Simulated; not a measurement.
# Ho2O3: from a guess to a relaxed structure, part 3 of 3

The task: take a trial cell of Ho2O3 to zero force and stress, then test the end with a random kick.

DFT PBE, scalar-relativistic, plane waves, PAW; 4f electrons in the core of a trivalent norm-conserving potential. Earlier steps stand in the parts before.

## Step 7: Random kick, then relaxation

Atoms are moved at random (σ = 0.05 Å a coordinate) and the cell is strained at random (σ = 1.5 % a component).

input.yaml reads:

```yaml
crystal:
  lattice:
    - [-3.62652972, -0.0313389512, 0.0145874692]
    - [0.0234498311, -0.0243839383, -5.7888667804]
    - [-0.0542806557, -6.1393730697, -0.0262727003]
  atoms:
    - { symbol: Ho, position: [-0.0056592052, 0.7508354319, 0.6721821454] }
    - { symbol: Ho, position: [0.5213307252, 0.738311784, 0.1857484798] }
    - { symbol: Ho, position: [0.4885634747, 0.2353441778, 0.8341230632] }
    - { symbol: Ho, position: [0.0214285481, 0.2535699245, 0.334798542] }
    - { symbol: O, position: [0.0032644635, 1.0019728601, 0.9957372041] }
    - { symbol: O, position: [0.4789575929, 0.9981660792, 0.48705337] }
    - { symbol: O, position: [0.0023493265, 0.3718791183, 0.661411541] }
    - { symbol: O, position: [0.5048598618, 0.3565508963, 0.1651964736] }
    - { symbol: O, position: [0.512596271, 0.6500135471, 0.8342571167] }
    - { symbol: O, position: [-0.0276910586, 0.6433561808, 0.3294920641] }
basis:
  ecutwfc: 690
kpoints:
  mp_grid: { grid: [4, 2, 2] }
hamiltonian:
  xc: pbe
  pseudopotentials:
    kind: paw
    paw: { Ho: "pseudopotentials/pbe/nc/lanthanide_3plus/Ho.nc.paw" }
scf:
  occupations: { method: gaussian, width: 0.1 }
  lower_state_search: "off"
output:
  forces: true
  stress: true
  eigenvalues: true
relax:
  adjacent_minimum: "off"
  f_tol: 0.025
  max_steps: 60
  cell: { stress_tol: 0.25 }
```

On the command line:

```
dft run input.yaml --threads 1 --pin off --max-ram 2560MiB --backend cpu --events-out ev --progress --plain --runs-dir out
```

The log of the run:

```text
Warning: RAYON_NUM_THREADS=1 ignored (pool sized by the plan → 1); use --threads N
Ho: read from a norm-conserving record beside PAW files; such a site has no one-centre terms, and under a hybrid no exact exchange with its core (scaled_semilocal), whatever hamiltonian.pseudopotentials.frozen_core_exchange says
Engine: dft, x86_64-unknown-linux-gnu
Pseudopotentials: kind: paw
Pseudopotential: Ho, nc, valence charge 11, recommended cutoff 680.284656 eV (normal), <dir>
Pseudopotential: O, paw, valence charge 6, recommended cutoff 420 eV (normal), O.paw
Functional definition: PBE
  parameter kappa = 0.804
  parameter beta = 0.06672455060314922
  exchange = pbe_x(kappa = kappa, mu = beta*pi^2/3)
  correlation = pbe_c(beta = beta)
Crystal: 10 atoms, lattice volume = 128.873 Å³
Basis set: ecut = 690 eV, 5291 PW (Γ), exchange–correlation on 64×100×108 points (8 copies of the dense FFT grid, shifted against one another)
Bands: 50, of which v1, the nominal top of the filled ones, is band 40 counted from 1 (39 counted from 0)
Symmetry: 1 space group operations
Space group: P1 (ITA 1), of the structure as read, at distance tolerance 5.1e-5 Å
k-points: 12 of 16 (time reversal used)
Non-local potential: Ho, projectors of the file, l = 0: 2, l = 1: 2, l = 2: 2, l = 3: 1
Non-local potential: O, projectors of the file, l = 0: 2, l = 1: 2, l = 2: 1
PAW form: soft (Blöchl's): semilocal exchange-correlation on the pseudo side does not see the compensation charge
PAW one-centre angular grid: O, 110 points (default); XC on 64 Gauss nodes
Initial density: superposition of atomic densities (chi_scale 0.1, normalization cell, long waves kept (reshape's long-wave potential 0.03 eV rms))
Initial wavefunctions: pseudopotential atomic-orbital guess
Functional: x = pbe(κ = 0.804, μ = 0.2195149727645171), c = pbe(β = 0.06672455060314922)
SCF iter   1: F=—  HF=-8230.799904 eV  |F-HF|=—  |Δ(HF+E_count)|=         —  Δρ=5.63e-2  dr2=4.04e0  ethr=3.10e-3  ⟨swp⟩=7.1  Hψ=2578  notcnv=0
preconditioner: auto → Resta (q_TF=auto, 2.520 Å⁻¹)  ε∞=3.6  [insulator: Δε(μ)=4.291 eV  Ē_g=17.292 eV  σ=0.100 eV  W_gap=1.00  n_scr=38 (ndim 8)  ℏωp=27.8 eV  f_vac=0.000  D(μ)=0.00/eV (n_scr^D=0)  ε∞_Penn≈3.6]
SCF iter   2: F=—  HF=-8230.146883 eV  |F-HF|=—  |Δ(HF+E_count)|=   6.53e-1  Δρ=3.13e-2  dr2=1.23e0  ethr=3.10e-3  ⟨swp⟩=3.2  Hψ=1147  notcnv=0  defer=56
SCF iter   3: F=—  HF=-8230.038510 eV  |F-HF|=—  |Δ(HF+E_count)|=   1.08e-1  Δρ=1.82e-2  dr2=4.24e-1  ethr=1.54e-3  ⟨swp⟩=3.8  Hψ=1047  notcnv=0  defer=56
SCF iter   4: F=—  HF=-8230.001800 eV  |F-HF|=—  |Δ(HF+E_count)|=   3.67e-2  Δρ=3.92e-3  dr2=2.04e-2  ethr=5.30e-4  ⟨swp⟩=3.8  Hψ=1219  notcnv=0  defer=57
SCF iter   5: F=—  HF=-8230.011106 eV  |F-HF|=—  |Δ(HF+E_count)|=   9.31e-3  Δρ=3.05e-3  dr2=9.01e-3  ethr=2.55e-5  ⟨swp⟩=2.0  Hψ=883  notcnv=0  defer=57
SCF iter   6: F=—  HF=-8230.011020 eV  |F-HF|=—  |Δ(HF+E_count)|=   8.64e-5  Δρ=4.71e-4  dr2=2.43e-4  ethr=1.13e-5  ⟨swp⟩=2.0  Hψ=845  notcnv=0  defer=57
SCF iter   7: F=—  HF=-8230.011371 eV  |F-HF|=—  |Δ(HF+E_count)|=   3.51e-4  Δρ=2.87e-4  dr2=8.71e-5  ethr=3.03e-7  ⟨swp⟩=2.2  Hψ=1054  notcnv=0  defer=57
SCF iter   8: F=—  HF=-8230.011416 eV  |F-HF|=—  |Δ(HF+E_count)|=   4.49e-5  Δρ=1.15e-4  dr2=1.47e-5  ethr=1.09e-7  ⟨swp⟩=2.0  Hψ=877  notcnv=0  defer=57
SCF iter   9: F=—  HF=-8230.011417 eV  |F-HF|=—  |Δ(HF+E_count)|=   1.25e-6  Δρ=2.89e-5  dr2=9.49e-7  ethr=1.84e-8  ⟨swp⟩=2.0  Hψ=828  notcnv=0  defer=57
SCF iter  10: F=—  HF=-8230.011419 eV  |F-HF|=—  |Δ(HF+E_count)|=   1.17e-6  Δρ=2.13e-5  dr2=4.70e-7  ethr=1.19e-9  ⟨swp⟩=2.3  Hψ=1048  notcnv=0  defer=57
SCF iter  11: F=-8230.011419 eV  HF=-8230.011419 eV  |F-HF|=1.00e-8  |Δ(HF+E_count)|=   6.51e-8  Δρ=4.99e-6  dr2=2.69e-8  ethr=1.25e-10  ⟨swp⟩=15.4  Hψ=3789  notcnv=0
SCF 1 converged in 11 iterations: F = -8230.011419 eV  dr2 = 2.69e-8
relax step   1: F+E_penalty+E_count = -8230.01141855 eV  Δ(F+E_penalty+E_count) = +0.000e0 eV  max|allowed force component| = 2.719e0 eV/Å  Δτ_max = 0.0000 Å  P = +9.047 GPa  Ω = 128.873 Å³  (11 SCF iters, dr2 threshold 1.00e-7 eV, accepted)
Crystal: 10 atoms, lattice volume = 136.911 Å³
Basis set: ecut = 690 eV, 5653 PW (Γ), exchange–correlation on 64×100×108 points (8 copies of the dense FFT grid, shifted against one another)
Initial density: handed on by an earlier stage of this run
Initial wavefunctions: those handed on with the density
iter 1 solved again at ethr=4.09e-4 eV; its pass at ethr=3.10e-3 eV (dr2=3.27e-1 eV) is discarded
SCF iter   1: F=—  HF=-8230.474832 eV  |F-HF|=—  |Δ(HF+E_count)|=         —  Δρ=1.66e-2  dr2=3.29e-1  ethr=4.09e-4  ⟨swp⟩=1.8  Hψ=4048  notcnv=0
preconditioner: auto → Resta (q_TF=auto, 2.495 Å⁻¹)  ε∞=3.5  [insulator: Δε(μ)=4.069 eV  Ē_g=16.882 eV  σ=0.100 eV  W_gap=1.00  n_scr=38 (ndim 8)  ℏωp=26.9 eV  f_vac=0.019  D(μ)=0.00/eV (n_scr^D=0)  ε∞_Penn≈3.5]
SCF iter   2: F=—  HF=-8230.408876 eV  |F-HF|=—  |Δ(HF+E_count)|=   6.60e-2  Δρ=7.57e-3  dr2=6.02e-2  ethr=4.09e-4  ⟨swp⟩=3.2  Hψ=1049  notcnv=0
SCF iter   3: F=—  HF=-8230.403560 eV  |F-HF|=—  |Δ(HF+E_count)|=   5.32e-3  Δρ=3.70e-3  dr2=1.40e-2  ethr=7.53e-5  ⟨swp⟩=2.1  Hψ=1053  notcnv=0
SCF iter   4: F=—  HF=-8230.402794 eV  |F-HF|=—  |Δ(HF+E_count)|=   7.67e-4  Δρ=8.91e-4  dr2=9.10e-4  ethr=1.75e-5  ⟨swp⟩=2.0  Hψ=954  notcnv=0
SCF iter   5: F=—  HF=-8230.403535 eV  |F-HF|=—  |Δ(HF+E_count)|=   7.41e-4  Δρ=4.53e-4  dr2=2.32e-4  ethr=1.14e-6  ⟨swp⟩=2.0  Hψ=1023  notcnv=0
SCF iter   6: F=—  HF=-8230.403515 eV  |F-HF|=—  |Δ(HF+E_count)|=   1.94e-5  Δρ=1.34e-4  dr2=2.27e-5  ethr=2.89e-7  ⟨swp⟩=2.1  Hψ=888  notcnv=0
SCF iter   7: F=—  HF=-8230.403528 eV  |F-HF|=—  |Δ(HF+E_count)|=   1.31e-5  Δρ=5.47e-5  dr2=4.02e-6  ethr=2.84e-8  ⟨swp⟩=2.0  Hψ=1011  notcnv=0
SCF iter   8: F=-8230.403529 eV  HF=-8230.403529 eV  |F-HF|=1.18e-7  |Δ(HF+E_count)|=   7.95e-7  Δρ=2.64e-5  dr2=7.49e-7  ethr=1.25e-9  ⟨swp⟩=13.2  Hψ=3656  notcnv=0
SCF 2 converged in 8 iterations: F = -8230.403529 eV  dr2 = 7.49e-7
relax step   2: F+E_penalty+E_count = -8230.40352908 eV  Δ(F+E_penalty+E_count) = -3.921e-1 eV  max|allowed force component| = 1.099e0 eV/Å  Δτ_max = 0.1439 Å  P = -1.215 GPa  Ω = 136.911 Å³  energy of the carried Pulay correction = -6.006e-4 eV  (8 SCF iters, dr2 threshold 1.00e-6 eV, accepted)
Crystal: 10 atoms, lattice volume = 134.611 Å³
Basis set: ecut = 690 eV, 5537 PW (Γ), exchange–correlation on 64×100×108 points (8 copies of the dense FFT grid, shifted against one another)
iter 1 solved again at ethr=1.51e-4 eV; its pass at ethr=3.10e-3 eV (dr2=1.21e-1 eV) is discarded
SCF iter   1: F=—  HF=-8230.743794 eV  |F-HF|=—  |Δ(HF+E_count)|=         —  Δρ=1.16e-2  dr2=1.22e-1  ethr=1.51e-4  ⟨swp⟩=2.0  Hψ=3920  notcnv=0
preconditioner: auto → Resta (q_TF=auto, 2.502 Å⁻¹)  ε∞=3.6  [insulator: Δε(μ)=4.240 eV  Ē_g=16.935 eV  σ=0.100 eV  W_gap=1.00  n_scr=38 (ndim 8)  ℏωp=27.2 eV  f_vac=0.013  D(μ)=0.00/eV (n_scr^D=0)  ε∞_Penn≈3.6]
SCF iter   2: F=—  HF=-8230.720216 eV  |F-HF|=—  |Δ(HF+E_count)|=   2.36e-2  Δρ=5.79e-3  dr2=2.97e-2  ethr=1.51e-4  ⟨swp⟩=2.1  Hψ=1020  notcnv=0
SCF iter   3: F=—  HF=-8230.717039 eV  |F-HF|=—  |Δ(HF+E_count)|=   3.18e-3  Δρ=2.56e-3  dr2=7.04e-3  ethr=3.71e-5  ⟨swp⟩=2.2  Hψ=990  notcnv=0
SCF iter   4: F=—  HF=-8230.715815 eV  |F-HF|=—  |Δ(HF+E_count)|=   1.22e-3  Δρ=5.76e-4  dr2=4.22e-4  ethr=8.80e-6  ⟨swp⟩=2.0  Hψ=987  notcnv=0
SCF iter   5: F=—  HF=-8230.716277 eV  |F-HF|=—  |Δ(HF+E_count)|=   4.62e-4  Δρ=2.07e-4  dr2=4.95e-5  ethr=5.27e-7  ⟨swp⟩=2.0  Hψ=983  notcnv=0
SCF iter   6: F=—  HF=-8230.716276 eV  |F-HF|=—  |Δ(HF+E_count)|=   8.70e-7  Δρ=7.53e-5  dr2=5.31e-6  ethr=6.19e-8  ⟨swp⟩=2.0  Hψ=956  notcnv=0
SCF iter   7: F=-8230.716279 eV  HF=-8230.716279 eV  |F-HF|=1.64e-7  |Δ(HF+E_count)|=   2.39e-6  Δρ=1.54e-5  dr2=2.54e-7  ethr=1.25e-9  ⟨swp⟩=11.3  Hψ=3454  notcnv=0
SCF 3 converged in 7 iterations: F = -8230.716279 eV  dr2 = 2.54e-7
relax step   3: F+E_penalty+E_count = -8230.71627879 eV  Δ(F+E_penalty+E_count) = -3.127e-1 eV  max|allowed force component| = 1.062e-1 eV/Å  Δτ_max = 0.1600 Å  P = -0.267 GPa  Ω = 134.611 Å³  energy of the carried Pulay correction = -4.325e-4 eV  (7 SCF iters, dr2 threshold 1.00e-6 eV, accepted)
[... 10 lines left out ...]
relax step   4: F+E_penalty+E_count = -8230.71915682 eV  Δ(F+E_penalty+E_count) = -2.878e-3 eV  max|allowed force component| = 9.245e-3 eV/Å  Δτ_max = 0.0112 Å  P = +0.017 GPa  Ω = 134.357 Å³  energy of the carried Pulay correction = -4.138e-4 eV  (5 SCF iters, dr2 threshold 1.00e-6 eV, accepted)
Basis set: ecut = 690 eV, 5529 PW (Γ), exchange–correlation on 64×108×108 points (8 copies of the dense FFT grid, shifted against one another)
Initial wavefunctions: pseudopotential atomic-orbital guess (no wavefunctions were taken with the density)
iter 1 solved again at ethr=7.56e-8 eV; its pass at ethr=3.10e-3 eV (dr2=6.05e-5 eV) is discarded
SCF iter   1: F=—  HF=-8230.718902 eV  |F-HF|=—  |Δ(HF+E_count)|=         —  Δρ=1.38e-4  dr2=9.42e-7  ethr=7.56e-8  ⟨swp⟩=5.2  Hψ=5034  notcnv=0
SCF iter   2: F=—  HF=-8230.719740 eV  |F-HF|=—  |Δ(HF+E_count)|=   8.38e-4  Δρ=6.95e-5  dr2=2.11e-7  ethr=1.18e-9  ⟨swp⟩=2.4  Hψ=1044  notcnv=0
SCF iter   3: F=—  HF=-8230.719817 eV  |F-HF|=—  |Δ(HF+E_count)|=   7.68e-5  Δρ=2.99e-5  dr2=5.07e-8  ethr=2.64e-10  ⟨swp⟩=2.0  Hψ=967  notcnv=0
SCF iter   4: F=—  HF=-8230.719834 eV  |F-HF|=—  |Δ(HF+E_count)|=   1.71e-5  Δρ=2.12e-6  dr2=3.76e-9  ethr=6.34e-11  ⟨swp⟩=2.4  Hψ=993  notcnv=0
SCF iter   5: F=-8230.719834 eV  HF=-8230.719834 eV  |F-HF|=1.96e-8  |Δ(HF+E_count)|=   1.59e-8  Δρ=1.35e-6  dr2=1.32e-9  ethr=3.13e-12  ⟨swp⟩=9.8  Hψ=2869  notcnv=0
SCF 5 converged in 5 iterations: F = -8230.719834 eV  dr2 = 1.32e-9
relax step   5: F+E_penalty+E_count = -8230.71983373 eV  Δ(F+E_penalty+E_count) = -6.769e-4 eV  max|allowed force component| = 9.185e-3 eV/Å  Δτ_max = 0.0000 Å  P = +0.030 GPa  Ω = 134.357 Å³  stress off target by 1.54e-1 GPa  SCF on the basis re-selected at this cell (its energy is not comparable with the rows above)  (5 SCF iters)
basis re-selected at this cell: Δ(F+E_penalty+E_count) = -6.769e-4 eV, ΔP = +0.014 GPa vs the last step (what re-selecting the basis moved, of the pressure what is left beyond the Pulay correction that the steps carried, after the strain that the cell walked since its last selection, with what the two solves' SCF thresholds leave and, on support functions, any second-order correction that the steps lacked; it is no measure of the basis error at this ecutwfc). The dense FFT grid was sized anew with the basis: this SCF ran on 32×54×54 points, the steps before it on 32×50×54, so part of this shift can come from that change (see relax.cell in the input reference). This SCF's stress stands 1.54e-1 GPa from its target on what of the cell is left free (relax.cell.stress_tol is 2.50e-1 GPa) and its largest allowed force component is 9.19e-3 eV/Å (relax.f_tol is 2.50e-2 eV/Å): within both
SCF converged after 5 iterations
Free energy (F): -8230.719834 eV
Harris-Foulkes:  -8230.719834 eV  (|F-HF|=1.96e-8)
Internal energy: -8230.719834 eV  (E = F + TS)
E sigma→0 (E₀):  -8230.719834 eV
Fermi energy:    12.213688 eV
--- Per-component energies (eV) ---
  E_band       = -334.105284
  E_kinetic    = 2243.067113
  E_local      = -3755.335605  (includes V_loc(G=0)·N_el)
  E_nonlocal   = 347.848771
  E_hartree    = 1219.619449
  E_xc         = -1659.419260
  E_vxc        = -1394.080355  (∫ρ·V_xc dr)
  E_paw        = -949.111595  (= ΣΔE_a)
  E_vpaw       = -214.844671  (= ΣTr[D̂ρ^β])
  E_aug_tail   = 0.001612  (compensation charges beyond the density's cutoff)
  E_ewald      = -5677.390319
  E_smearing   = -0.000000  (= −TS)
  E_closure    = -0.000000  (closes the sum)
  Σ components = -8230.719834   (vs F -8230.719834, Δ=0.00e0)
--- Forces (eV/Å), atoms counted from 1 ---
  atom   1  Ho     0.00022103     0.00083389    -0.00852787
  atom   2  Ho     0.00350076     0.00007064    -0.00348801
  atom   3  Ho    -0.00404674     0.00479082     0.00461542
  atom   4  Ho    -0.00109084    -0.00684121     0.00918509
  atom   5  O      0.00110131    -0.00000424     0.00069449
  atom   6  O      0.00007890     0.00058779    -0.00076631
  atom   7  O      0.00015026     0.00110261     0.00066570
  atom   8  O      0.00192977    -0.00059821     0.00163522
  atom   9  O     -0.00165466    -0.00437371    -0.00341674
  atom  10  O     -0.00018564     0.00443425    -0.00059609
  max |Σ_I F_I| component: 4.14e-6 eV/Å
--- Stress (GPa, compression-positive) ---
       -0.027859      -0.045855       0.017973
       -0.045855       0.136717       0.035938
        0.017973       0.035938      -0.017646
  P = ⅓ Tr σ = 0.0304 GPa (0.304 kbar)
--- Band table (eV; the first three rows and the last of 12) ---
  k-point 0: bands = ["-36.2946", "-36.2490", "-36.2477", "-36.2328", "-12.0571", "-12.0006", "-11.9895", "-11.3554", "-11.2296", "-11.1574", "-11.0629", "-11.0616", "-11.0496", "-10.9855", "-10.9643", "-10.9600", "-6.5601", "-6.0351", "-5.6719", "-5.3104", "-4.8401", "-4.8198", "6.6165", "7.1259", "7.1953", "7.2028", "7.2308", "7.2652", "7.2755", "7.5317", "7.6976", "7.7867", "8.4366", "8.8800", "9.0711", "9.1194", "9.5572", "9.5807", "9.5928", "10.0656", "14.3618", "14.6151", "15.3821", "15.4659", "15.4945", "16.3733", "16.4139", "16.8058", "17.2718", "17.6524"]
  k-point 1: bands = ["-36.2738", "-36.2731", "-36.2390", "-36.2383", "-11.8925", "-11.8911", "-11.5725", "-11.5712", "-11.3861", "-11.3855", "-11.1490", "-11.1482", "-11.0322", "-11.0317", "-11.0108", "-11.0102", "-5.8109", "-5.8100", "-5.6109", "-5.6096", "-5.0941", "-5.0920", "6.5186", "6.5196", "7.2353", "7.2366", "7.4301", "7.4321", "7.8390", "7.8397", "7.9425", "7.9440", "8.4617", "8.4647", "8.8784", "8.8797", "9.3451", "9.3474", "9.6079", "9.6104", "14.7275", "14.7307", "15.9598", "15.9624", "16.1187", "16.1207", "16.2792", "16.2796", "17.4078", "17.4091"]
  k-point 2: bands = ["-36.2754", "-36.2674", "-36.2417", "-36.2396", "-12.1854", "-12.0272", "-11.7170", "-11.3635", "-11.1690", "-11.1558", "-11.1554", "-11.1342", "-11.0295", "-11.0232", "-10.9986", "-10.9867", "-6.1863", "-5.9851", "-5.8003", "-5.2642", "-5.1172", "-4.7417", "5.8237", "6.5512", "6.7602", "6.7756", "7.4113", "7.7113", "7.7686", "7.7692", "7.9731", "8.3355", "8.6113", "8.7230", "8.9443", "9.0706", "9.2002", "9.5602", "9.5624", "9.6691", "15.5804", "15.7300", "15.7795", "16.0057", "16.1160", "16.3447", "17.0172", "17.0626", "17.2252", "17.2562"]
  k-point 11: bands = ["-36.2440", "-36.2422", "-36.2403", "-36.2392", "-12.1928", "-12.1874", "-12.0382", "-12.0302", "-11.1721", "-11.1711", "-11.1522", "-11.1509", "-11.1449", "-11.1430", "-11.1301", "-11.1203", "-5.8026", "-5.8005", "-5.2589", "-5.2447", "-4.7361", "-4.7225", "5.8161", "5.8212", "7.4152", "7.4252", "7.7188", "7.7364", "7.9375", "7.9619", "8.3147", "8.3288", "8.5985", "8.6072", "9.0728", "9.0846", "9.2027", "9.2037", "9.6766", "9.6948", "15.6925", "15.7194", "15.7712", "15.7774", "17.1903", "17.2315", "17.5470", "17.5493", "17.6017", "17.6161"]
--- Relaxed structure (4 steps of the walk, 4 accepted, 1 SCFs on fresh bases) ---
  F+E_penalty+E_count = -8230.71983373 eV   max|allowed force component| = 9.185e-3 eV/Å   (the final SCF, on the basis selected at the relaxed cell)
  cell:  # Å, volume = 134.3572 Å³
    - [-3.6482783518778814, -0.009931167781478322, 0.007818619849640522]
    - [0.012307828236008914, 0.013474829423740578, -5.86210711469895]
    - [-0.017014952022673162, -6.282417359163794, 0.014194967883289066]
  atoms:
    - { symbol: Ho, position: [0.00205156627292569, 0.7489482721474665, 0.6679752778363287] }
    - { symbol: Ho, position: [0.5023466959084972, 0.7490922517450623, 0.16801284572234917] }
    - { symbol: Ho, position: [0.4975876095071379, 0.25095771020631596, 0.8320415735988802] }
    - { symbol: Ho, position: [-0.002082787790876624, 0.25104942147496934, 0.3319373442469199] }
    - { symbol: O, position: [0.00011591326286701942, 1.0000231804231798, 1.0000969488139047] }
    - { symbol: O, position: [0.5000101828174162, 0.9999579961023024, 0.49994137770615465] }
    - { symbol: O, position: [5.5797886909420696e-5, 0.35452218991318135, 0.666831756716171] }
    - { symbol: O, position: [0.500365390947804, 0.3546774031593721, 0.16678674102064306] }
    - { symbol: O, position: [0.4996323301489276, 0.6453747483191558, 0.8331409577705516] }
    - { symbol: O, position: [-8.269906160856752e-5, 0.6453968265089944, 0.33323517646809686] }
```

Wall time 2.5 min (1 thread of AMD EPYC (Zen 3), shared host); peak memory 0.46 GiB.

The steps of the relaxation:

```csv
step,E - E(step 1) (eV/cell),largest force component (eV/Å),pressure (GPa),volume (Å³)
1,0.0000,2.7188,9.05,128.87
2,-0.3921,1.0992,-1.22,136.91
3,-0.7049,0.1062,-0.27,134.61
4,-0.7077,0.0092,0.02,134.36
5,-0.7084,0.0092,0.03,134.36
```

Step 1 is the start. Step 5 repeats the geometry before it on a plane-wave basis chosen anew for that cell, so its energy need not be comparable with the rows above.

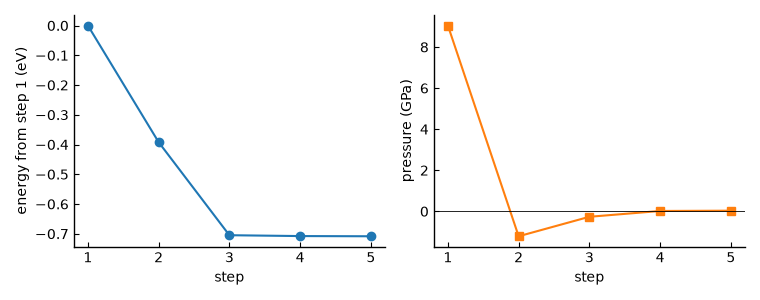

Energy and pressure along the relaxation.

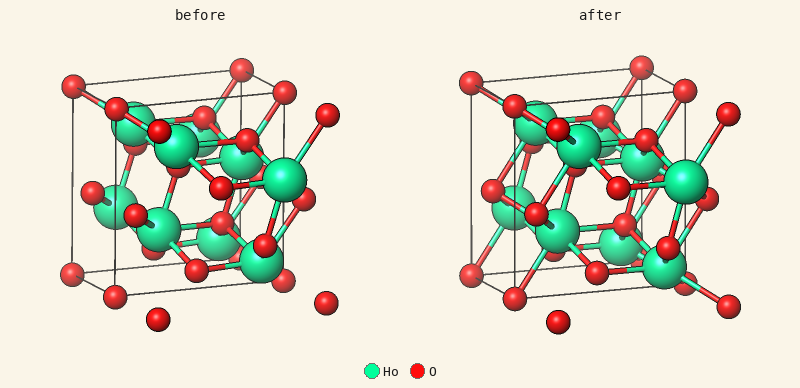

The structure before (left) and after (right) the relaxation, drawn at the same scale.

|  | before | after | change |
| --- | --- | --- | --- |
| a (Å) | 3.627 | 3.648 | +0.6 % |
| b (Å) | 5.789 | 5.862 | +1.3 % |
| c (Å) | 6.140 | 6.282 | +2.3 % |
| α (°) | 89.52 | 90.26 | +0.8 % |
| β (°) | 89.00 | 89.69 | +0.8 % |
| γ (°) | 90.46 | 90.24 | -0.2 % |
| volume (Å³/atom) | 12.89 | 13.44 | +4.3 % |
| shortest distance (Å) | 1.953 | 2.185 | +11.9 % |
| space group (0.01 Å) | P1 | P-1 | changed |

Change from the reference: 0.0 meV/atom, +0.0 % in volume. At a tolerance of 0.1 Å, which suits this loose relaxation, its space group is P-3m1.

## Step 8: Results

This closing draws on all 3 parts. Changes of volume or cell count from the first structure of part 1.

```
                                                              quantity                                                                       value
                                symmetry at the end (tolerance 0.02 Å)                                                 space group P-3m1 (No. 164)
                                                     conventional cell  a = 3.640 Å, b = 3.640 Å, c = 5.852 Å, α = 90.00°, β = 90.00°, γ = 120.00°
                                                                volume                                                               13.43 Å³/atom
energy over the elements (uncorrected; H, N, O, F and Cl as molecules)                                                               -3.54 eV/atom
                                                       gap on the mesh                                                                     4.28 eV
```

What this shows: The space group P-3m1 (No. 164) is kept, and the volume per atom shrinks by 12.9 % from the first guess. It lies below the elements, which doesn't yet make it stable: competing phases were not computed in this session. The kicked cell came back to the same energy, so the end is stable against the distortions that fit this cell and this draw; modes that don't fit the cell aren't tested. These runs have no spin-orbit coupling; with Ho it would split and shift bands. The lanthanide's 4f electrons sit in the core of its potential, so it is trivalent by construction and shows no f bands or moments.
